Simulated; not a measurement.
Geometry relaxation, with input and output: Ti3Al5

System: Ti3Al5 (16 atoms in the cell).
Method: DFT r2SCAN, scalar-relativistic, plane waves, PAW, no spin polarisation.

The structure derives from a Materials Project entry. It belongs to a series of runs on one base structure; here: 0 of 6 Ti sites taken by Hf, cell and atoms relaxed. Figures and captions count atoms from 1; the log counts them from 0 in places.

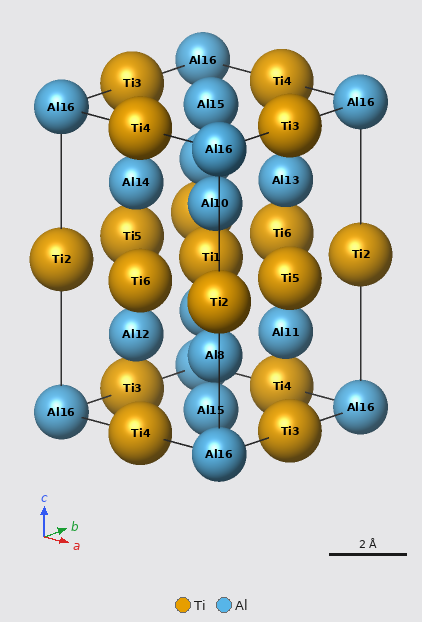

Figure 1. The starting structure (spheres-only view of the cell of the calculation, seen at an oblique angle; atoms are numbered from 1 in the order of the input). An atom can appear more than once, as a periodic image.

The input
```yaml
crystal:
  lattice:
    - [3.8982868572, -3.8982868572, 0.0]
    - [3.8982868572, 3.8982868572, 0.0]
    - [0.0, 0.0, 8.3249319435]
  atoms:
    - { symbol: Ti, position: [0.5, 0.5, 0.5] }
    - { symbol: Ti, position: [0.0, 0.0, 0.5] }
    - { symbol: Ti, position: [0.0, 0.5, 0.0] }
    - { symbol: Ti, position: [0.5, 0.0, 0.0] }
    - { symbol: Ti, position: [0.0, 0.5, 0.5] }
    - { symbol: Ti, position: [0.5, 0.0, 0.5] }
    - { symbol: Al, position: [0.25, 0.75, 0.2513308222] }
    - { symbol: Al, position: [0.75, 0.25, 0.2513308222] }
    - { symbol: Al, position: [0.25, 0.75, 0.7486691778] }
    - { symbol: Al, position: [0.75, 0.25, 0.7486691778] }
    - { symbol: Al, position: [0.75, 0.75, 0.2513308222] }
    - { symbol: Al, position: [0.25, 0.25, 0.2513308222] }
    - { symbol: Al, position: [0.75, 0.75, 0.7486691778] }
    - { symbol: Al, position: [0.25, 0.25, 0.7486691778] }
    - { symbol: Al, position: [0.5, 0.5, 0.0] }
    - { symbol: Al, position: [0.0, 0.0, 0.0] }
basis:
  ecutwfc: 500
kpoints:
  mp_grid: { grid: [6, 6, 4] }
hamiltonian:
  xc: r2scan
scf:
  occupations: { method: gaussian, width: 0.1 }
output:
  forces: true
  stress: true
  eigenvalues: true
relax:
  adjacent_minimum: "off"
  f_tol: 0.015
  max_steps: 60
  cell: { stress_tol: 0.15 }
```

Run on 2 threads of Oxide Virtual Turin-like (Zen 5), 32 GiB of memory available, shared host.

Launch command:
```bash
dft run input.yaml --threads 2 --pin off --max-ram 5120MiB --backend cpu --events-out ev --progress --plain --runs-dir out
```

Log
```
Engine: dft, x86_64-unknown-linux-gnu
Pseudopotentials: kind: paw
Pseudopotential: Ti, paw, valence charge 12, recommended cutoff 500 eV (meta_gga), Ti.paw
Pseudopotential: Al, paw, valence charge 3, recommended cutoff 500 eV (meta_gga), Al.paw
Functional definition: r2SCAN
  parameter k0 = 0.174
  parameter k1 = 0.065
  parameter a1 = 4.9479
  exchange = r2scan_x(k0 = k0, k1 = k1, a1 = a1)
  correlation = r2scan_c
Crystal: 16 atoms, lattice volume = 253.022 Å³
Basis set: ecut = 500 eV, 6427 PW (Γ), exchange–correlation on 180×180×256 points (64 copies of the dense FFT grid, shifted against one another)
Bands: 67, of which v1, the nominal top of the filled ones, is band 51 counted from 1 (50 counted from 0)
Symmetry: 32 space group operations
Space group: P4/mmm (ITA 123), of the structure as read, at distance tolerance 6.3e-5 Å
k-points: 30 of 144
Non-local potential: Ti, projectors of the file, l = 0: 3, l = 1: 2, l = 2: 3, l = 3: 1
Non-local potential: Al, projectors of the file, l = 0: 2, l = 1: 2, l = 2: 1
PAW form: soft (Blöchl's): semilocal exchange-correlation on the pseudo side does not see the compensation charge
PAW frozen core: Ti, regenerated for the run's functional (the file was generated under x = pbe(κ = 0.804, μ = 0.2195149727645171), c = pbe(β = 0.06672455060314922))
PAW frozen core: Al, regenerated for the run's functional (the file was generated under x = pbe(κ = 0.804, μ = 0.2195149727645171), c = pbe(β = 0.06672455060314922))
PAW one-centre angular grid: Ti, 590 points (default); XC on 160 Gauss nodes
PAW one-centre angular grid: Al, 302 points (default); XC on 160 Gauss nodes
Initial density: superposition of atomic densities (neutral atoms: chi_scale 0, normalization atom), corrected by the library's trained network
Initial wavefunctions: pseudopotential atomic-orbital guess
Functional: x = r2scan, c = r2scan; τ floored in thin density (d = 2e-4 eV/Å³)
SCF iter   1: F=—  HF=-20437.217536 eV  |F-HF|=—  |Δ(HF+E_count)|=         —  Δρ=1.64e-2  dr2=1.49e0  dr2_τ=1.53e-1  ethr=1.77e-3  ⟨swp⟩=7.1  Hψ=9188  notcnv=0
preconditioner: auto → Kerker (q_TF=auto, 2.345 Å⁻¹)  [metal: Δε(μ)=0.024 eV  Ē_g=5.031 eV  σ=0.100 eV  W_gap=0.13  n_scr=50 (ndim 8)  ℏωp=17.2 eV  f_vac=0.000  D(μ)=8.76/eV (n_scr^D=58)]
SCF iter   2: F=—  HF=-20437.423731 eV  |F-HF|=—  |Δ(HF+E_count)|=   2.06e-1  Δρ=1.46e-2  dr2=9.73e-1  dr2_τ=6.56e-2  ethr=1.46e-3  ⟨swp⟩=3.5  Hψ=3689  notcnv=0  defer=237
SCF iter   3: F=—  HF=-20437.362676 eV  |F-HF|=—  |Δ(HF+E_count)|=   6.11e-2  Δρ=3.57e-3  dr2=8.10e-2  dr2_τ=1.69e-3  ethr=9.54e-4  ⟨swp⟩=2.5  Hψ=2457  notcnv=0  defer=238
SCF iter   4: F=—  HF=-20437.360100 eV  |F-HF|=—  |Δ(HF+E_count)|=   2.58e-3  Δρ=1.67e-3  dr2=9.68e-3  dr2_τ=3.12e-4  ethr=7.94e-5  ⟨swp⟩=1.8  Hψ=1880  notcnv=0  defer=238
SCF iter   5: F=—  HF=-20437.360264 eV  |F-HF|=—  |Δ(HF+E_count)|=   1.64e-4  Δρ=1.05e-3  dr2=6.26e-3  dr2_τ=2.11e-4  ethr=9.49e-6  ⟨swp⟩=2.1  Hψ=2486  notcnv=0  defer=238
SCF iter   6: F=—  HF=-20437.359879 eV  |F-HF|=—  |Δ(HF+E_count)|=   3.85e-4  Δρ=3.71e-4  dr2=4.09e-4  dr2_τ=2.61e-5  ethr=6.14e-6  ⟨swp⟩=2.0  Hψ=2135  notcnv=0  defer=238
SCF iter   7: F=—  HF=-20437.359853 eV  |F-HF|=—  |Δ(HF+E_count)|=   2.65e-5  Δρ=9.64e-5  dr2=2.53e-5  dr2_τ=1.45e-6  ethr=4.01e-7  ⟨swp⟩=2.1  Hψ=2240  notcnv=0  defer=238
SCF iter   8: F=—  HF=-20437.359864 eV  |F-HF|=—  |Δ(HF+E_count)|=   1.14e-5  Δρ=2.12e-5  dr2=1.57e-6  dr2_τ=4.33e-8  ethr=2.48e-8  ⟨swp⟩=2.0  Hψ=2360  notcnv=0  defer=237
SCF iter   9: F=—  HF=-20437.359864 eV  |F-HF|=—  |Δ(HF+E_count)|=   6.14e-8  Δρ=4.92e-6  dr2=1.30e-7  dr2_τ=3.17e-9  ethr=1.54e-9  ⟨swp⟩=2.0  Hψ=2212  notcnv=0  defer=237
SCF iter  10: F=-20437.359864 eV  HF=-20437.359864 eV  |F-HF|=1.98e-8  |Δ(HF+E_count)|=   4.27e-9  Δρ=1.57e-6  dr2=2.12e-8  dr2_τ=3.25e-10  ethr=9.80e-11  ⟨swp⟩=12.1  Hψ=7471  notcnv=0
the search or the solves at the SCF's close seem to have found levels that the self-consistency loop had missed (the run counts 1). By its estimate they hold under 1e-12 electrons; where the run keeps them, the occupations were computed again with them
SCF 1 converged in 10 iterations: F = -20437.359864 eV  dr2 = 2.12e-8
  greatest PAW one-centre occupation: 1.001 electrons in one spin orbital (limit 2), on the Ti atom at site 1 (counted from 0), in its partial waves of l = 1
relax step   1: F+E_penalty+E_count = -20437.35986438 eV  Δ(F+E_penalty+E_count) = +0.000e0 eV  max|allowed force component| = 2.028e-4 eV/Å  Δτ_max = 0.0000 Å  P = +0.014 GPa  Ω = 253.022 Å³  (10 SCF iters, dr2 threshold 1.00e-7 eV, accepted)
Initial density: handed on by an earlier stage of this run
Initial wavefunctions: pseudopotential atomic-orbital guess (no wavefunctions were taken with the density)
iter 1 solved again at ethr=9.45e-7 eV; its pass at ethr=3.10e-3 eV (dr2=9.64e-4 eV) is discarded
SCF iter   1: F=—  HF=-20437.359848 eV  |F-HF|=—  |Δ(HF+E_count)|=         —  Δρ=1.55e-6  dr2=1.80e-8  dr2_τ=3.24e-10  ethr=9.45e-7  ⟨swp⟩=2.9  Hψ=13121  notcnv=0
eigensolver tolerance schedule: the retry pair's looser diagonalisation over-reported the residual by 53598.33 of it (diagonalisation noise at an unbounded share of the residual, at the tolerance the schedule requests for it); recorded, not acted on — ethr = c·dr2/N_el stays at c = 1.0e-1
preconditioner: auto → Kerker (q_TF=auto, 2.345 Å⁻¹)  [metal: Δε(μ)=0.022 eV  Ē_g=4.943 eV  σ=0.100 eV  W_gap=0.12  n_scr=50 (ndim 8)  ℏωp=17.2 eV  f_vac=0.000  D(μ)=10.05/eV (n_scr^D=90)]
SCF iter   2: F=—  HF=-20437.359864 eV  |F-HF|=—  |Δ(HF+E_count)|=   1.65e-5  Δρ=1.61e-6  dr2=1.59e-8  dr2_τ=7.32e-10  ethr=1.76e-11  ⟨swp⟩=3.3  Hψ=4026  notcnv=0
SCF iter   3: F=-20437.359864 eV  HF=-20437.359864 eV  |F-HF|=4.66e-10  |Δ(HF+E_count)|=  8.51e-10  Δρ=3.53e-7  dr2=7.97e-10  dr2_τ=1.41e-11  ethr=1.41e-12  ⟨swp⟩=6.8  Hψ=7555  notcnv=0
SCF 2 converged in 3 iterations: F = -20437.359864 eV  dr2 = 7.97e-10
relax step   2: F+E_penalty+E_count = -20437.35986440 eV  Δ(F+E_penalty+E_count) = -1.846e-8 eV  max|allowed force component| = 2.351e-4 eV/Å  Δτ_max = 0.0000 Å  P = +0.014 GPa  Ω = 253.022 Å³  stress off target by 1.15e-1 GPa  SCF on the basis re-selected at this cell (its energy is not comparable with the rows above)  (3 SCF iters)
```

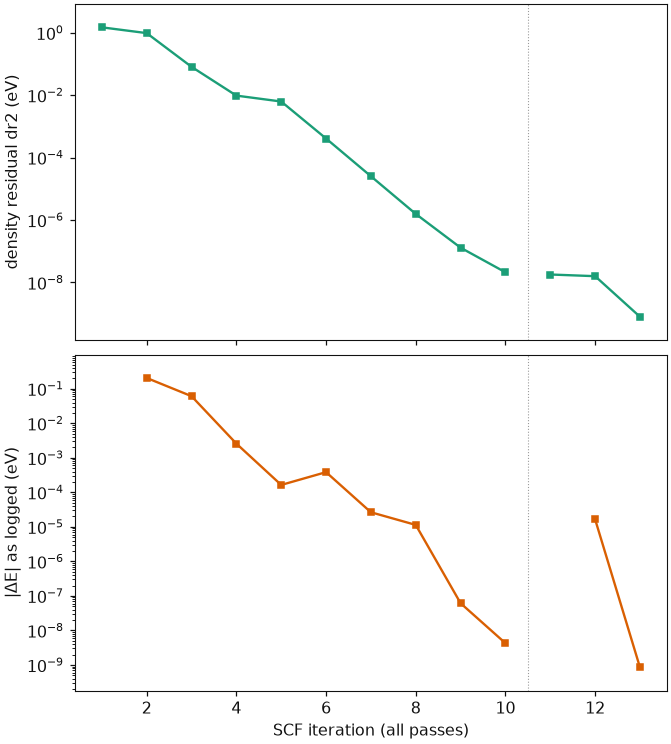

Figure 2. Convergence of the self-consistent field: density residual dr2 and size of the energy change against the SCF iteration. The dotted lines part the SCF passes of the relaxation: geometry steps, rejected trials and re-solves on a re-selected basis. The passes take 10 and 3 iterations.

```
basis re-selected at this cell: Δ(F+E_penalty+E_count) = -1.846e-8 eV, ΔP = -0.000 GPa vs the last step (what re-selecting the basis moved, of the pressure what is left beyond the Pulay correction that the steps carried, after the strain that the cell walked since its last selection, with what the two solves' SCF thresholds leave and, on support functions, any second-order correction that the steps lacked; it is no measure of the basis error at this ecutwfc). This SCF's stress stands 1.15e-1 GPa from its target on what of the cell is left free (relax.cell.stress_tol is 1.50e-1 GPa) and its largest allowed force component is 2.35e-4 eV/Å (relax.f_tol is 1.50e-2 eV/Å): within both
SCF converged after 3 iterations
Free energy (F): -20437.359864 eV
Harris-Foulkes:  -20437.359864 eV  (|F-HF|=4.66e-10)
Internal energy: -20437.309614 eV  (E = F + TS)
E sigma→0 (E₀):  -20437.334739 eV
Entropy (-TS):   -0.050250 eV (-3.141 meV/atom)
Fermi energy:    10.573331 eV
--- Per-component energies (eV) ---
  E_band       = -1041.960214
  E_kinetic    = 1881.110047
  E_local      = -7352.488166  (includes V_loc(G=0)·N_el)
  E_nonlocal   = 147.354623
  E_hartree    = 3226.999663
  E_xc         = -931.134055
  E_vxc        = -1116.673747  (∫ρ·V_xc dr)
  E_paw        = -11077.121697  (= ΣΔE_a)
  E_vpaw       = -1122.221990  (= ΣTr[D̂ρ^β])
  E_aug_tail   = 0.000555  (compensation charges beyond the density's cutoff)
  E_vtau       = 66.958030  (kinetic-family band-sum trace: ∫τ·v_τ [+ j·A + Jᵃ·Aᵃ] dr)
  E_ewald      = -6329.908761
  E_core_change = -2.121823  (= ΣΔE_core)
  E_smearing   = -0.050250  (= −TS)
  E_closure    = 0.000000  (closes the sum)
  Σ components = -20437.359864   (vs F -20437.359864, Δ=0.00e0)
--- Forces (eV/Å), atoms counted from 1 ---
  atom   1  Ti     0.00000000    -0.00000000     0.00000000
  atom   2  Ti     0.00000000    -0.00000000     0.00000000
  atom   3  Ti     0.00000000     0.00000000     0.00000000
  atom   4  Ti     0.00000000     0.00000000     0.00000000
  atom   5  Ti     0.00000000     0.00000000     0.00000000
  atom   6  Ti     0.00000000     0.00000000     0.00000000
  atom   7  Al    -0.00000000    -0.00000000     0.00023509
  atom   8  Al    -0.00000000    -0.00000000     0.00023509
  atom   9  Al    -0.00000000    -0.00000000    -0.00023509
  atom  10  Al    -0.00000000    -0.00000000    -0.00023509
  atom  11  Al     0.00000000     0.00000000     0.00023509
  atom  12  Al     0.00000000     0.00000000     0.00023509
  atom  13  Al    -0.00000000     0.00000000    -0.00023509
  atom  14  Al     0.00000000     0.00000000    -0.00023509
  atom  15  Al     0.00000000     0.00000000     0.00000000
  atom  16  Al     0.00000000     0.00000000     0.00000000
  max |Σ_I F_I| component: 1.63e-18 eV/Å
--- Stress (GPa, compression-positive) ---
       -0.036153       0.000000       0.000000
        0.000000      -0.036153       0.000000
        0.000000       0.000000       0.114749
  P = ⅓ Tr σ = 0.0141 GPa (0.141 kbar)
--- Band table (eV; the first three rows and the last of 30) ---
  k-point 0: bands = ["-48.5576", "-48.5556", "-48.3754", "-48.3535", "-48.0669", "-48.0484", "-23.8100", "-23.8100", "-23.8009", "-23.7956", "-23.7893", "-23.7893", "-23.7676", "-23.7676", "-23.7580", "-23.7390", "-23.6827", "-23.6827", "-23.3725", "-23.3617", "-23.1034", "-23.1034", "-23.0548", "-23.0548", "0.0872", "1.8394", "3.6282", "4.1089", "5.1967", "5.1967", "5.5477", "5.5477", "5.6416", "6.3476", "7.0545", "7.5091", "7.8546", "8.1204", "8.3421", "8.3421", "8.4897", "8.4897", "8.6210", "8.7222", "9.0028", "9.0028", "9.4582", "9.4582", "9.6578", "9.6834", "10.3763", "10.4171", "10.7690", "10.7690", "11.2266", "11.6088", "11.7330", "12.1989", "12.4723", "12.7163", "12.7317", "12.8995", "12.9643", "13.0012", "13.0012", "13.3102", "13.3102"]
  k-point 1: bands = ["-48.5576", "-48.5556", "-48.3754", "-48.3535", "-48.0669", "-48.0484", "-23.8100", "-23.8100", "-23.8004", "-23.7953", "-23.7893", "-23.7893", "-23.7676", "-23.7676", "-23.7585", "-23.7392", "-23.6827", "-23.6827", "-23.3725", "-23.3617", "-23.1034", "-23.1034", "-23.0548", "-23.0548", "0.1999", "1.4532", "4.1739", "4.2481", "5.1114", "5.1114", "5.6822", "5.6822", "5.7867", "5.9879", "6.7482", "7.0189", "7.5419", "8.1187", "8.1187", "8.4722", "8.5164", "8.5164", "8.5506", "9.1949", "9.1949", "9.3645", "9.3645", "9.5429", "9.6590", "9.8880", "10.2526", "10.5192", "10.9613", "10.9613", "11.2235", "11.3242", "11.9092", "12.2221", "12.4640", "12.4729", "12.7311", "12.8309", "12.8309", "12.8912", "12.8996", "13.0467", "13.0467"]
  k-point 2: bands = ["-48.5576", "-48.5556", "-48.3754", "-48.3535", "-48.0669", "-48.0484", "-23.8100", "-23.8100", "-23.7999", "-23.7951", "-23.7893", "-23.7893", "-23.7676", "-23.7676", "-23.7590", "-23.7395", "-23.6827", "-23.6827", "-23.3725", "-23.3617", "-23.1034", "-23.1034", "-23.0547", "-23.0547", "0.3747", "1.0860", "4.2516", "5.0538", "5.0538", "5.1728", "5.7113", "5.7938", "5.7938", "5.9314", "6.1396", "6.2600", "7.5787", "7.9457", "7.9457", "8.4778", "8.5469", "8.5469", "9.2775", "9.2775", "9.3320", "9.3320", "9.3731", "9.6603", "9.7036", "10.0462", "10.1431", "10.4829", "10.9714", "11.1901", "11.1901", "11.2205", "11.9636", "12.1494", "12.4734", "12.4786", "12.4786", "12.7305", "12.8996", "12.9228", "13.0179", "13.0179", "13.0233"]
  k-point 29: bands = ["-48.5565", "-48.5565", "-48.3547", "-48.3547", "-48.0681", "-48.0681", "-23.8132", "-23.8132", "-23.7975", "-23.7975", "-23.7875", "-23.7875", "-23.7419", "-23.7419", "-23.5352", "-23.5352", "-23.5149", "-23.5149", "-23.3751", "-23.3751", "-23.2998", "-23.2998", "-23.2790", "-23.2790", "2.5515", "2.5515", "3.2242", "3.2242", "3.3483", "3.3483", "3.7519", "3.7519", "7.0472", "7.0472", "7.1797", "7.1797", "7.6429", "7.6429", "8.5056", "8.5056", "9.1038", "9.1038", "10.1929", "10.1929", "10.3830", "10.3830", "10.4648", "10.4648", "10.5364", "10.5364", "10.7068", "10.7068", "11.0502", "11.0502", "11.2389", "11.2389", "11.3621", "11.3621", "12.1010", "12.1010", "12.2916", "12.2916", "12.5860", "12.5860", "12.7681", "12.7681", "13.3086"]
--- Relaxed structure (1 steps of the walk, 1 accepted, 1 SCFs on fresh bases) ---
  F+E_penalty+E_count = -20437.35986440 eV   max|allowed force component| = 2.351e-4 eV/Å   (the final SCF, on the basis selected at the relaxed cell)
  cell:  # Å, volume = 253.0220 Å³
    - [3.8982868572, -3.8982868572, 0.0]
    - [3.8982868572, 3.8982868572, 0.0]
    - [0.0, 0.0, 8.3249319435]
  atoms:
    - { symbol: Ti, position: [0.5, 0.5, 0.5] }
    - { symbol: Ti, position: [0.0, 0.0, 0.5] }
    - { symbol: Ti, position: [0.0, 0.5, 0.0] }
    - { symbol: Ti, position: [0.5, 0.0, 0.0] }
    - { symbol: Ti, position: [0.0, 0.5, 0.5] }
    - { symbol: Ti, position: [0.5, 0.0, 0.5] }
    - { symbol: Al, position: [0.25, 0.75, 0.2513308222] }
    - { symbol: Al, position: [0.75, 0.25, 0.2513308222] }
    - { symbol: Al, position: [0.25, 0.75, 0.7486691778] }
    - { symbol: Al, position: [0.75, 0.25, 0.7486691778] }
    - { symbol: Al, position: [0.75, 0.75, 0.2513308222] }
    - { symbol: Al, position: [0.25, 0.25, 0.2513308222] }
    - { symbol: Al, position: [0.75, 0.75, 0.7486691778] }
    - { symbol: Al, position: [0.25, 0.25, 0.7486691778] }
    - { symbol: Al, position: [0.5, 0.5, 0.0] }
    - { symbol: Al, position: [0.0, 0.0, 0.0] }
```

Trajectory as extended XYZ (Å, eV, eV/Å), 2 frames, from step=1 to step=2
```
16
Lattice="3.8983 -3.8983 0.0000 3.8983 3.8983 0.0000 0.0000 0.0000 8.3249" Properties=species:S:1:pos:R:3:forces:R:3 step=1 energy=-20437.35986 pressure_GPa=0.01
Ti    3.8983    0.0000    4.1625    0.0000   0.0000   0.0000
Ti    0.0000    0.0000    4.1625    0.0000   0.0000   0.0000
Ti    1.9491    1.9491    0.0000    0.0000   0.0000   0.0000
Ti    1.9491   -1.9491    0.0000    0.0000   0.0000   0.0000
Ti    1.9491    1.9491    4.1625    0.0000   0.0000   0.0000
Ti    1.9491   -1.9491    4.1625    0.0000   0.0000   0.0000
Al    3.8983    1.9491    2.0923    0.0000   0.0000   0.0002
Al    3.8983   -1.9491    2.0923    0.0000   0.0000   0.0002
Al    3.8983    1.9491    6.2326    0.0000   0.0000  -0.0002
Al    3.8983   -1.9491    6.2326    0.0000   0.0000  -0.0002
Al    5.8474    0.0000    2.0923    0.0000   0.0000   0.0002
Al    1.9491    0.0000    2.0923    0.0000   0.0000   0.0002
Al    5.8474    0.0000    6.2326    0.0000   0.0000  -0.0002
Al    1.9491    0.0000    6.2326    0.0000   0.0000  -0.0002
Al    3.8983    0.0000    0.0000    0.0000   0.0000   0.0000
Al    0.0000    0.0000    0.0000    0.0000   0.0000   0.0000
16
Lattice="3.8983 -3.8983 0.0000 3.8983 3.8983 0.0000 0.0000 0.0000 8.3249" Properties=species:S:1:pos:R:3:forces:R:3 step=2 energy=-20437.35986 pressure_GPa=0.01
Ti    3.8983    0.0000    4.1625    0.0000   0.0000   0.0000
Ti    0.0000    0.0000    4.1625    0.0000   0.0000   0.0000
Ti    1.9491    1.9491    0.0000    0.0000   0.0000   0.0000
Ti    1.9491   -1.9491    0.0000    0.0000   0.0000   0.0000
Ti    1.9491    1.9491    4.1625    0.0000   0.0000   0.0000
Ti    1.9491   -1.9491    4.1625    0.0000   0.0000   0.0000
Al    3.8983    1.9491    2.0923    0.0000   0.0000   0.0002
Al    3.8983   -1.9491    2.0923    0.0000   0.0000   0.0002
Al    3.8983    1.9491    6.2326    0.0000   0.0000  -0.0002
Al    3.8983   -1.9491    6.2326    0.0000   0.0000  -0.0002
Al    5.8474    0.0000    2.0923    0.0000   0.0000   0.0002
Al    1.9491    0.0000    2.0923    0.0000   0.0000   0.0002
Al    5.8474    0.0000    6.2326    0.0000   0.0000  -0.0002
Al    1.9491    0.0000    6.2326    0.0000   0.0000  -0.0002
Al    3.8983    0.0000    0.0000    0.0000   0.0000   0.0000
Al    0.0000    0.0000    0.0000    0.0000   0.0000   0.0000
```

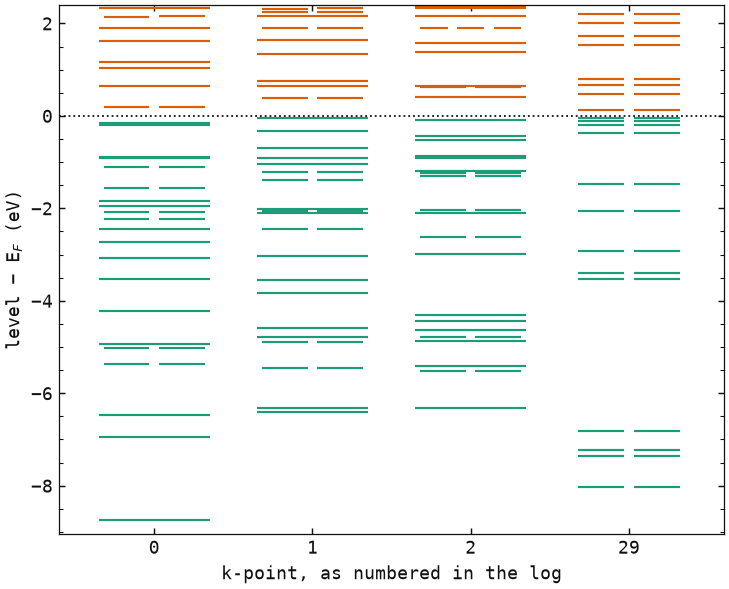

Figure 3. Kohn–Sham levels near the Fermi level (dotted) at the few k-points that the log prints; levels within 0.02 eV of each other stand side by side. The system is metallic on the full mesh.

Results in brief

| quantity | value |
| --- | --- |
| outcome | converged |
| space group (tolerance 0.01 Å) | P4/mmm (123) |
| electrons treated | 102 |
| free energy | −20437.3599 eV |
| Fermi energy | 10.573 eV |
| gap on the k-point mesh | none (metallic) |
| pressure | 0.01 GPa |
| final volume | 253.02 Å³ |
| largest force (length of the vector) at the end | under 0.001 eV/Å |
| final cell | a = 5.513 Å, b = 5.513 Å, c = 8.325 Å, α = 90.00°, β = 90.00°, γ = 90.00° |
| wall time | 33 s (CPU time 64 s) |
| peak memory | 1.4 GiB |
